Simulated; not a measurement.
# V_O (0) in a 48-atom cell of ThGeO4 (I4_1/amd)

How does the lattice of ThGeO4 (I4_1/amd) respond to V_O at charge 0, and which states lie at the filling edge? The model is a cell of 48 host atoms with 1 O taken out.

Calculated with an electronic-structure code; plane-wave PAW DFT, PBEsol; relaxation and single points of a defect supercell.

### 1. Set-up

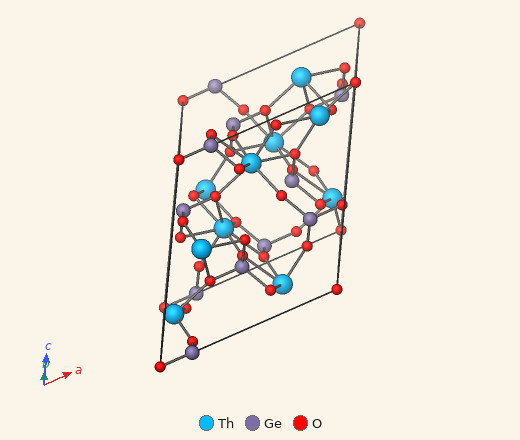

The starting structure, seen slightly off an axis (thorium blue, germanium purple, oxygen red). Bonds to atoms that aren't drawn are left out. Some periodic images of atoms are drawn too.

The cell holds 47 atoms: 8 Th, 8 Ge and 31 O. Cell: a = 9.748 Å, b = 9.748 Å, c = 10.235 Å, α = 58.3°, β = 58.3°, γ = 63.3°. It derives from ThGeO4 (space group I4_1/amd). Nearest the centre at fractional (0.319, 0.502, 0.498): Ge15 at 1.76 Å, Th5 at 2.34 Å, Th2 at 2.48 Å, O19 at 2.64 Å, O40 at 2.74 Å, O33 at 2.99 Å, O46 at 2.99 Å, O21 at 3.11 Å.

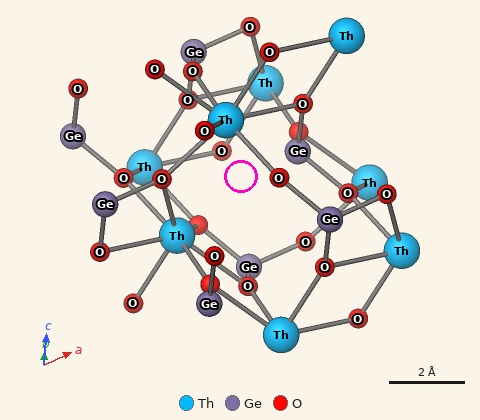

The atoms within 5 Å of the centre. A ring marks the centre wherever it is empty.

The host's dielectric constants go in as inputs: (3.93, 3.93, 4.27) for the electrons alone, (14.55, 14.55, 13.71) with the ions, from a response run on this crystal (DFPT, PBEsol) at that run's own cell.

The cell's shortest repeat is 9.7 Å.

### 2. Relaxation, PBEsol

Each atom starts 0.05 Å or so off its site in a random direction: a symmetric start keeps its symmetry, and would miss off-centre moves and Jahn–Teller distortions. Forces are taken at the zone centre alone.

q0.relax/input.yaml

```yaml
crystal:
  lattice:
    - [0.0, 7.23753662, 6.53044721]
    - [7.23753662, 0.0, 6.53044721]
    - [7.23753662, 7.23753662, 0.0]
  atoms:
    - { symbol: Th, position: [0.0, 0.0, 0.5] }
    - { symbol: Th, position: [0.25, 0.25, 0.75] }
    - { symbol: Th, position: [0.5, 0.5, 0.0] }
    - { symbol: Th, position: [0.75, 0.75, 0.25] }
    - { symbol: Th, position: [0.125, 0.625, 0.375] }
    - { symbol: Th, position: [0.375, 0.875, 0.625] }
    - { symbol: Th, position: [0.625, 0.125, 0.875] }
    - { symbol: Th, position: [0.875, 0.375, 0.125] }
    - { symbol: Ge, position: [0.125, 0.625, 0.875] }
    - { symbol: Ge, position: [0.375, 0.875, 0.125] }
    - { symbol: Ge, position: [0.625, 0.125, 0.375] }
    - { symbol: Ge, position: [0.875, 0.375, 0.625] }
    - { symbol: Ge, position: [0.0, 0.0, 0.0] }
    - { symbol: Ge, position: [0.25, 0.25, 0.25] }
    - { symbol: Ge, position: [0.5, 0.5, 0.5] }
    - { symbol: Ge, position: [0.75, 0.75, 0.75] }
    - { symbol: O, position: [0.00179468, 0.81917169, 0.18082831] }
    - { symbol: O, position: [0.25179468, 0.06917169, 0.43082831] }
    - { symbol: O, position: [0.50179468, 0.31917169, 0.68082831] }
    - { symbol: O, position: [0.75179468, 0.56917169, 0.93082831] }
    - { symbol: O, position: [0.12679468, 0.44417169, 0.87320532] }
    - { symbol: O, position: [0.37679468, 0.69417169, 0.12320532] }
    - { symbol: O, position: [0.62679468, 0.94417169, 0.37320532] }
    - { symbol: O, position: [0.87679468, 0.19417169, 0.62320532] }
    - { symbol: O, position: [0.19417169, 0.87679468, 0.30582831] }
    - { symbol: O, position: [0.44417169, 0.12679468, 0.55582831] }
    - { symbol: O, position: [0.69417169, 0.37679468, 0.80582831] }
    - { symbol: O, position: [0.94417169, 0.62679468, 0.05582831] }
    - { symbol: O, position: [0.06917169, 0.25179468, 0.24820532] }
    - { symbol: O, position: [0.31917169, 0.50179468, 0.49820532] }
    - { symbol: O, position: [0.56917169, 0.75179468, 0.74820532] }
    - { symbol: O, position: [0.81917169, 0.00179468, 0.99820532] }
    - { symbol: O, position: [0.24820532, 0.43082831, 0.25179468] }
    - { symbol: O, position: [0.49820532, 0.68082831, 0.50179468] }
    - { symbol: O, position: [0.74820532, 0.93082831, 0.75179468] }
    - { symbol: O, position: [0.99820532, 0.18082831, 0.00179468] }
    - { symbol: O, position: [0.12320532, 0.80582831, 0.69417169] }
    - { symbol: O, position: [0.37320532, 0.05582831, 0.94417169] }
    - { symbol: O, position: [0.62320532, 0.30582831, 0.19417169] }
    - { symbol: O, position: [0.87320532, 0.55582831, 0.44417169] }
    - { symbol: O, position: [0.05582831, 0.37320532, 0.62679468] }
    - { symbol: O, position: [0.30582831, 0.62320532, 0.87679468] }
    - { symbol: O, position: [0.55582831, 0.87320532, 0.12679468] }
    - { symbol: O, position: [0.80582831, 0.12320532, 0.37679468] }
    - { symbol: O, position: [0.18082831, 0.99820532, 0.81917169] }
    - { symbol: O, position: [0.43082831, 0.24820532, 0.06917169] }
    - { symbol: O, position: [0.68082831, 0.49820532, 0.31917169] }
    - { symbol: O, position: [0.93082831, 0.74820532, 0.56917169] }
  supercell: [1, 1, 1]
  defects: [{ vacancy: 29 }]
basis:
  ecutwfc: 420
  xc_grid: 2
hamiltonian:
  xc: pbesol
kpoints:
  mp_grid: { grid: [1, 1, 1] }
scf:
  occupations: { method: fixed }
  max_iter: 60
output:
  forces: true
  charged_corrections:
    epsilon: [3.93, 3.93, 4.27]
    static_epsilon: [14.55, 14.55, 13.71]
relax:
  f_tol: 0.02
  max_steps: 80
  random_displacement: { amplitude: 0.05, seed: 6470 }
checkpoint:
  write: "../q0.relax.run"
  compress: false
  write_wavefunctions: true
  write_every: 100000
```

Launch:

```bash
> dft run input.yaml --threads 4 --pin off --max-ram 7536MiB --backend cpu --events-out ev --progress --plain --runs-dir out
```

Numbers of over 12 decimals in the logs are rounded to 6 here.

What it wrote:

```text
[... repeated set-up lines and file paths are left out, and long positions are rounded to six places ...]
Engine: dft, aarch64-unknown-linux-gnu
Pseudopotentials: kind: paw
Pseudopotential: Th, paw, valence charge 12, recommended cutoff 420 eV (normal), Th.paw
Pseudopotential: Ge, paw, valence charge 14, recommended cutoff 420 eV (normal), Ge.paw
Pseudopotential: O, paw, valence charge 6, recommended cutoff 420 eV (normal), O.paw
Functional definition: PBEsol
  exchange = pbesol_x
  correlation = pbesol_c
Crystal: 47 atoms, lattice volume = 684.155 Å³
Basis set: ecut = 420 eV, 13357 PW (Γ), exchange–correlation on 144×144×144 points (8 copies of the dense FFT grid, shifted against one another)
Bands: 244, of which v1, the nominal top of the filled ones, is band 197 counted from 1 (196 counted from 0)
Symmetry: 1 space group operations
k-points: 1
Non-local potential: Th, projectors of the file, l = 0: 3, l = 1: 2, l = 2: 2, l = 3: 3
Non-local potential: Ge, projectors of the file, l = 0: 2, l = 1: 2, l = 2: 3, l = 3: 1
Non-local potential: O, projectors of the file, l = 0: 2, l = 1: 2, l = 2: 1
PAW form: soft (Blöchl's): semilocal exchange-correlation on the pseudo side does not see the compensation charge
PAW frozen core: Th, regenerated for the run's functional, and the local potential with it (the file was generated under x = pbe(κ = 0.804, μ = 0.219515), c = pbe(β = 0.066725))
PAW frozen core: Ge, regenerated for the run's functional, and the local potential with it (the file was generated under x = pbe(κ = 0.804, μ = 0.219515), c = pbe(β = 0.066725))
PAW frozen core: O, regenerated for the run's functional, and the local potential with it (the file was generated under x = pbe(κ = 0.804, μ = 0.219515), c = pbe(β = 0.066725))
PAW one-centre angular grid: Th, 590 points (default); XC on 64 Gauss nodes
PAW one-centre angular grid: Ge, 590 points (default); XC on 64 Gauss nodes
PAW one-centre angular grid: O, 110 points (default); XC on 64 Gauss nodes
Initial density: superposition of atomic densities (neutral atoms: chi_scale 0, normalization atom), corrected by the library's trained network
Initial wavefunctions: pseudopotential atomic-orbital guess
Functional: x = pbesol(κ = 0.804, μ = 0.123457), c = pbesol(β = 0.046)
SCF iter   1: F=—  HF=-155914.503885 eV  |F-HF|=—  |Δ(HF+E_count)|=         —  Δρ=1.44e-2  dr2=1.22e0  ethr=1.77e-3  ⟨swp⟩=5.0  Hψ=792  notcnv=0  defer=45
preconditioner: auto → Resta (q_TF=auto, 2.489 Å⁻¹)  ε∞=4.0  [insulator: Δε(μ)=2.194 eV  Ē_g=16.001 eV  n_scr=172 (ndim 8)  ℏωp=27.6 eV  f_vac=0.073  ε∞_Penn≈4.0]
SCF iter   2: F=—  HF=-155914.233932 eV  |F-HF|=—  |Δ(HF+E_count)|=   2.70e-1  Δρ=3.67e-3  dr2=6.10e-2  ethr=3.09e-4  ⟨swp⟩=3.0  Hψ=400  notcnv=0  defer=45
SCF iter   3: F=—  HF=-155914.226999 eV  |F-HF|=—  |Δ(HF+E_count)|=   6.93e-3  Δρ=1.46e-3  dr2=1.30e-2  ethr=1.55e-5  ⟨swp⟩=3.0  Hψ=353  notcnv=0  defer=45
SCF iter   4: F=—  HF=-155914.229603 eV  |F-HF|=—  |Δ(HF+E_count)|=   2.60e-3  Δρ=5.67e-4  dr2=2.08e-3  ethr=3.30e-6  ⟨swp⟩=3.0  Hψ=402  notcnv=0  defer=45
SCF iter   5: F=—  HF=-155914.230265 eV  |F-HF|=—  |Δ(HF+E_count)|=   6.62e-4  Δρ=1.57e-4  dr2=2.02e-4  ethr=5.29e-7  ⟨swp⟩=2.0  Hψ=435  notcnv=0  defer=45
SCF iter   6: F=—  HF=-155914.230335 eV  |F-HF|=—  |Δ(HF+E_count)|=   7.00e-5  Δρ=7.14e-5  dr2=3.27e-5  ethr=5.12e-8  ⟨swp⟩=2.0  Hψ=391  notcnv=0  defer=45
SCF iter   7: F=-155914.230340 eV  HF=-155914.230337 eV  |F-HF|=3.36e-6  |Δ(HF+E_count)|=   1.64e-6  Δρ=2.33e-5  dr2=4.18e-6  ethr=2.54e-9  ⟨swp⟩=5.0  Hψ=772  notcnv=0
SCF 1 converged in 7 iterations: F = -155914.230340 eV  dr2 = 4.18e-6
  greatest PAW one-centre occupation: 0.999 electrons in one spin orbital (limit 2), on the Ge atom at site 11 (counted from 0), in its partial waves of l = 2
relax step   1: F+E_penalty+E_count = -155914.23034005 eV  Δ(F+E_penalty+E_count) = +0.000e0 eV  max|allowed force component| = 3.666e0 eV/Å  Δτ_max = 0.0000 Å  (7 SCF iters, dr2 threshold 1.00e-5 eV, accepted)
[... the SCF cycles and remarks between the steps are left out from here to the last step ...]
relax step   2: F+E_penalty+E_count = -155915.47389471 eV  Δ(F+E_penalty+E_count) = -1.244e0 eV  max|allowed force component| = 2.153e0 eV/Å  Δτ_max = 0.1976 Å  (6 SCF iters, dr2 threshold 1.00e-4 eV, accepted)
relax step   3: F+E_penalty+E_count = -155915.80102242 eV  Δ(F+E_penalty+E_count) = -3.271e-1 eV  max|allowed force component| = 4.951e-1 eV/Å  Δτ_max = 0.2000 Å  (6 SCF iters, dr2 threshold 1.00e-4 eV, accepted)
relax step   4: F+E_penalty+E_count = -155915.94267047 eV  Δ(F+E_penalty+E_count) = -1.416e-1 eV  max|allowed force component| = 2.146e-1 eV/Å  Δτ_max = 0.1891 Å  (7 SCF iters, dr2 threshold 1.53e-5 eV, accepted)
relax step   5: F+E_penalty+E_count = -155915.95581496 eV  Δ(F+E_penalty+E_count) = -1.314e-2 eV  max|allowed force component| = 1.028e-1 eV/Å  Δτ_max = 0.0378 Å  (6 SCF iters, dr2 threshold 2.88e-6 eV, accepted)
relax step   6: F+E_penalty+E_count = -155915.95925708 eV  Δ(F+E_penalty+E_count) = -3.442e-3 eV  max|allowed force component| = 1.710e-2 eV/Å  Δτ_max = 0.0163 Å  (5 SCF iters, dr2 threshold 1.98e-6 eV, accepted)
iter 1 solved again at ethr=4.71e-10 eV; its pass at ethr=3.10e-3 eV (dr2=1.86e-6 eV) is discarded
SCF iter   1: F=—  HF=-155915.959271 eV  |F-HF|=—  |Δ(HF+E_count)|=         —  Δρ=1.71e-5  dr2=1.86e-6  ethr=4.71e-10  ⟨swp⟩=1.0  Hψ=604  notcnv=0  defer=40
SCF iter   2: F=—  HF=-155915.959258 eV  |F-HF|=—  |Δ(HF+E_count)|=   1.32e-5  Δρ=7.20e-6  dr2=4.32e-7  ethr=4.71e-10  ⟨swp⟩=2.0  Hψ=351  notcnv=0  defer=40
SCF iter   3: F=—  HF=-155915.959258 eV  |F-HF|=—  |Δ(HF+E_count)|=   1.41e-7  Δρ=4.24e-6  dr2=1.76e-7  ethr=1.10e-10  ⟨swp⟩=2.0  Hψ=292  notcnv=0  defer=40
SCF iter   4: F=-155915.959258 eV  HF=-155915.959258 eV  |F-HF|=2.00e-8  |Δ(HF+E_count)|=   1.45e-7  Δρ=2.13e-6  dr2=2.71e-8  ethr=2.54e-11  ⟨swp⟩=4.0  Hψ=717  notcnv=0
SCF 7 converged in 4 iterations: F = -155915.959258 eV  dr2 = 2.71e-8
relax step   7: F+E_penalty+E_count = -155915.95925794 eV  Δ(F+E_penalty+E_count) = -8.535e-7 eV  max|allowed force component| = 1.724e-2 eV/Å  Δτ_max = 0.0000 Å  (4 SCF iters, accepted)
NSCF: frozen V_eff on 1 k-points
the band table was solved once a step of the walk had ended and its energy, with any forces and stress, was formed, with the checks that follow a solve (1140 applications of the Hamiltonian). They found nothing against the state; [...]
SCF converged after 4 iterations
Free energy (F): -155915.959258 eV
Harris-Foulkes:  -155915.959258 eV  (|F-HF|=2.00e-8)
Internal energy: -155915.959258 eV  (E = F + TS)
E sigma→0 (E₀):  -155915.959258 eV
Fermi energy:    8.523011 eV
--- Per-component energies (eV) ---
  E_band       = -1584.804920
  E_kinetic    = 8140.041102
  E_local      = -36396.951065  (includes V_loc(G=0)·N_el)
  E_nonlocal   = 6177.319167
  E_hartree    = 14699.447461
  E_xc         = -5952.751807
  E_vxc        = -4846.315888  (∫ρ·V_xc dr)
  E_paw        = -115584.199542  (= ΣΔE_a)
  E_vpaw       = -4057.869471  (= ΣTr[D̂ρ^β])
  E_aug_tail   = 0.076549  (compensation charges beyond the density's cutoff)
  E_ewald      = -27008.477167
  E_core_change = 9.536044  (= ΣΔE_core)
  E_smearing   = -0.000000  (= −TS)
  E_closure    = 0.000000  (closes the sum)
  Σ components = -155915.959258   (vs F -155915.959258, Δ=0.00e0)
--- Forces (eV/Å), atoms counted from 1 ---
  atom   1  Th     0.00303979    -0.00239700     0.00130903
  atom   2  Th     0.00080658     0.01065387     0.00342501
  [... 2 atoms left out ...]
  atom   5  Th    -0.00030207     0.01504267     0.00295167
  [... 9 atoms left out ...]
  atom  15  Ge    -0.00047285    -0.01724415     0.00011632
  [... 3 atoms left out ...]
  atom  19  O     -0.00206094     0.00649312    -0.00824086
  [... 1 atom left out ...]
  atom  21  O     -0.00017780     0.00413027    -0.00742297
  [... 3 atoms left out ...]
  atom  25  O      0.00175543    -0.00853305    -0.00015923
  atom  26  O      0.00032506     0.00296837    -0.00683814
  [... 6 atoms left out ...]
  atom  33  O      0.00902014     0.00449835    -0.00610832
  [... 6 atoms left out ...]
  atom  40  O     -0.00044098    -0.00494803    -0.01290161
  [... 5 atoms left out ...]
  atom  46  O     -0.00747075     0.00266748    -0.00634999
  [... 1 atom left out ...]
  max |Σ_I F_I| component: 3.24e-5 eV/Å
--- Band table (eV) ---
  k-point 0: bands = ["-29.0567", "-28.8575", "-28.8458", "-28.8314", [... 236 left out ...] "13.6600", "13.6827", "13.7159", "13.7164"]
--- Relaxed structure (7 steps of the walk, 7 accepted, 0 SCFs on fresh bases) ---
  F+E_penalty+E_count = -155915.95925794 eV   max|allowed force component| = 1.724e-2 eV/Å
  atoms:
    - { symbol: Th, position: [0.000678, 0.001043, 0.500483] }
    - { symbol: Th, position: [0.253057, 0.240155, 0.760009] }
    [... 2 atoms left out ...]
    - { symbol: Th, position: [0.119876, 0.630254, 0.369930] }
    [... 9 atoms left out ...]
    - { symbol: Ge, position: [0.470494, 0.510085, 0.490083] }
    [... 3 atoms left out ...]
    - { symbol: O, position: [0.495867, 0.320225, 0.680079] }
    [... 1 atom left out ...]
    - { symbol: O, position: [0.126124, 0.446500, 0.867952] }
    [... 3 atoms left out ...]
    - { symbol: O, position: [0.196172, 0.870478, 0.310876] }
    - { symbol: O, position: [0.440495, 0.132145, 0.553727] }
    [... 6 atoms left out ...]
    - { symbol: O, position: [0.498091, 0.679734, 0.502204] }
    [... 6 atoms left out ...]
    - { symbol: O, position: [0.066200, 0.378410, 0.621752] }
    [... 5 atoms left out ...]
    - { symbol: O, position: [0.679954, 0.497844, 0.320539] }
    [... 1 atom left out ...]
```

Elapsed: 27 s, on 4 threads of Arm Neoverse V1, shared host; peak memory 0.97 GiB.

Step by step:

```tsv
step	energy less that of the first step (eV)	largest force component (eV/Å)
1	0.0000	3.6657
2	-1.2436	2.1527
3	-1.5707	0.4951
4	-1.7123	0.2146
5	-1.7255	0.1028
6	-1.7289	0.0171
7	-1.7289	0.0172
```

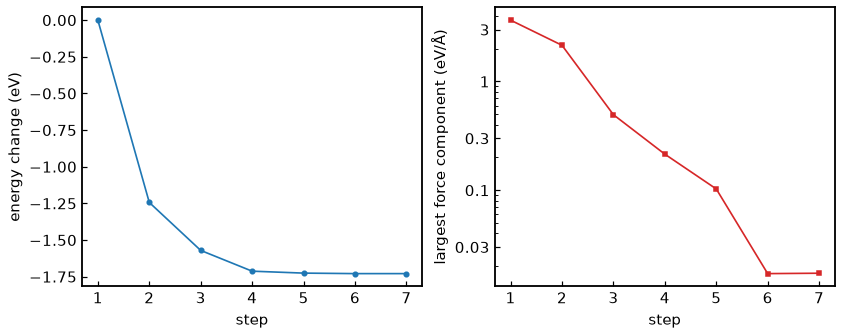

Energy and largest force along the relaxation.

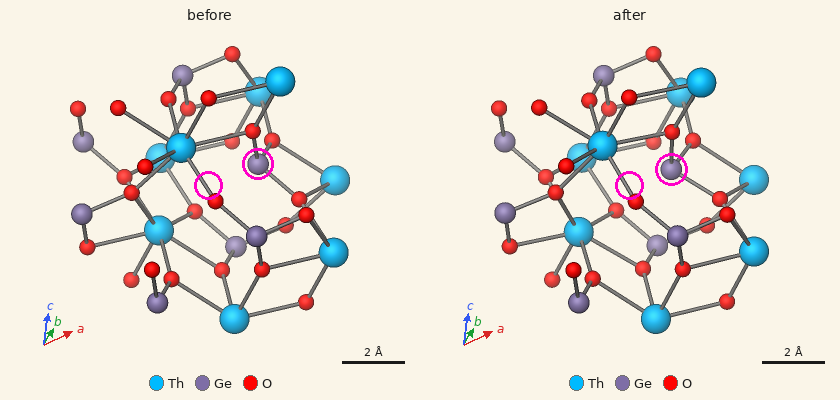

Before and after: the atoms that start within 5 Å of the centre. Ge15, which moves most, is ringed if it is among them. A ring with no atom in it marks the empty centre.

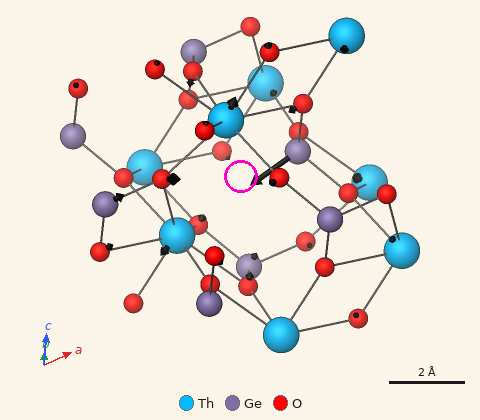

Displacements in the relaxation from the typed sites near the centre, exaggerated, the mean shift taken out; the longest in the cell stands for 0.32 Å. A ring marks the centre wherever it is empty.

The atoms that moved most (Å, from the sites as typed, ahead of the random displacement, the mean shift of all atoms taken out):

```tsv
atom	dx	dy	dz	length
Ge15	0.000	-0.289	-0.125	0.315
O40	0.000	0.034	0.104	0.109
Th2	0.000	0.090	-0.042	0.100
Th4	0.000	-0.004	-0.083	0.083
Th5	0.000	-0.078	0.003	0.078
Ge12	0.000	0.061	0.046	0.077
O27	-0.003	0.053	0.045	0.070
O24	0.003	0.053	0.045	0.070
```

The largest force component ends at 0.0172 eV/Å, within the tolerance of 0.02 eV/Å. The energy fell by 1.73 eV, counted from the randomly displaced start.

The atoms nearest to the centre after the run:

```tsv
atom	distance (Å)
Ge15	1.470
Th5	2.416
Th2	2.567
O19	2.595
O40	2.630
O46	2.986
O33	2.986
O22	3.056
O25	3.056
O26	3.072
O21	3.073
```

(Continued in part 2 of 2.)

[Logs are printed without paths, hosts, clocks, repeated set-up lines and the standing remarks that a program may print on its own settings, such as how far it seeks lower states.]

[Hosts, paths, dates, database ids (printed as entryN), source tags and the programs' standing remarks are cut or masked in the printed files.]

[A defect's name tells the site on which it was built; relaxed atoms can leave that site.]

[For some hosts the program warned that the k-mesh of the response run may be too coarse for force constants and the static dielectric constant; such warnings are not shown here.]
